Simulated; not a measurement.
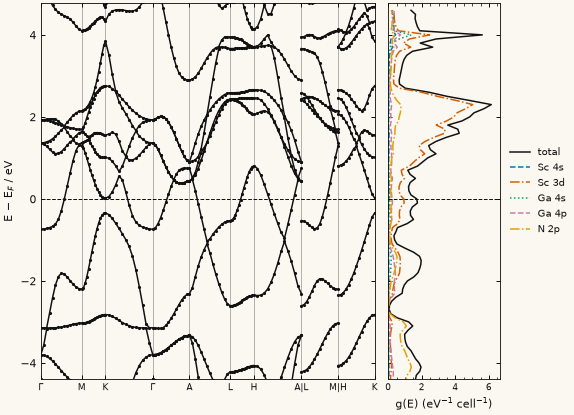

Band structure and density of states. Energies are counted from the Fermi level. The partial curves are projected on Löwdin-orthogonalised atomic shells.

Calculation on ScGaN, space group P-6m2 (No. 187), 3 atoms in the cell; a = 3.70 Å, b = 3.70 Å, c = 3.58 Å, α = 90.00°, β = 90.00°, γ = 120.00°.

Computed with an electronic-structure code: DFT PBE, scalar-relativistic, plane waves, PAW, no spin polarisation, 12×12×14 k mesh, Gaussian smearing of 0.1 eV.

**Does this material conduct, going by its bands?**

A metal: 1 band crosses the Fermi level along this path.

**Which levels at Γ lie nearest to the Fermi level?**

At Γ the nearest levels lie 0.74 eV below and 1.36 eV above the Fermi level.

**What carries the states at the Fermi level?**

By projected weight, the states within 0.3 eV of the Fermi level are Sc 3d (55 %) and Ga 4p (15 %).

The structure is an invented one, so it need not be a known or stable phase. The electron count is odd and the run has no spin polarisation, so a magnetic state may lie lower.

Run time: the PBE single point behind this (3 atoms in its input) took 69 s on one thread of AMD EPYC (Zen 3), with a peak memory of 0.47 GiB. The host was shared, so the time is rough. The program was a development build.
